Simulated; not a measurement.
# The band structure of ThIn₃

ThIn₃, cubic, space group Pm3̄m (No. 221); a = 4.960 Å. These bands were computed with r²SCAN (a plane-wave cutoff of 500 eV and 8 × 8 × 8 k-points). Zero is the Fermi level.

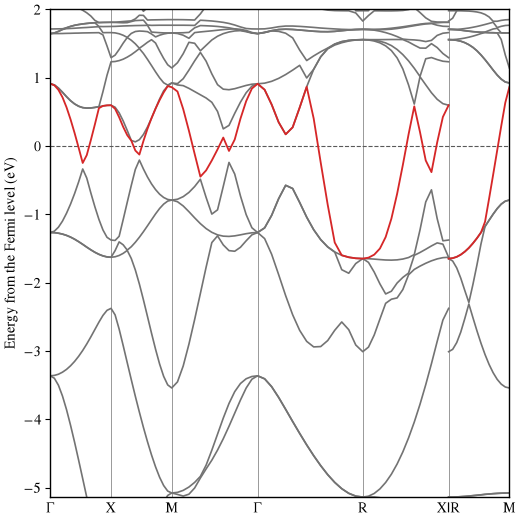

One band crosses the Fermi level on these lines, so there is no gap. It runs from −1.65 eV at R to 0.91 eV at Γ. Spin–orbit coupling is left out; with Th and In in the crystal it would split and shift some of these bands, gaps included.

Cost of the run (SCF, bands and DOS, r2SCAN, ThIn3, 4 atoms, k-mesh 8×8×8, cutoff 500 eV, dense mesh 12×12×12): 35 s of wall time on 2 threads of Arm Neoverse V2, shared host.
